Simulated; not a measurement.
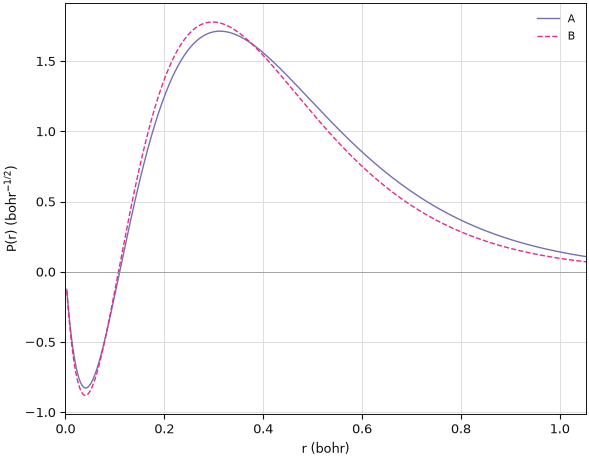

Two charge states of potassium were computed: K¹²⁺ in 1s1 2s2 2p4 (2p1/2: 2, 2p3/2: 2); K⁹⁺ in [He] 2s2 2p5 3s1 (2p1/2: 1, 2p3/2: 4). Level of theory: Dirac Kohn-Sham, BLYP, spin-unpolarised, spherical densities, finite nucleus. Computed with the in-house radial solver.

The plot shows P(r) = r R(r) of the 2s orbital in both runs (large components where relativistic).

### Which curve belongs to which run?

A is K⁹⁺ in [He] 2s2 2p5 3s1 (2p1/2: 1, 2p3/2: 4) (⟨r⟩ = 0.376 bohr, eigenvalue −576.1 eV); B is K¹²⁺ in 1s1 2s2 2p4 (2p1/2: 2, 2p3/2: 2) (⟨r⟩ = 0.352 bohr, eigenvalue −753.0 eV). Fewer electrons screen less, so the orbital shrinks.

Of two timed runs behind this, the shorter took 0.03 s of wall time and the longer 0.04 s, on one thread (processor not recorded).
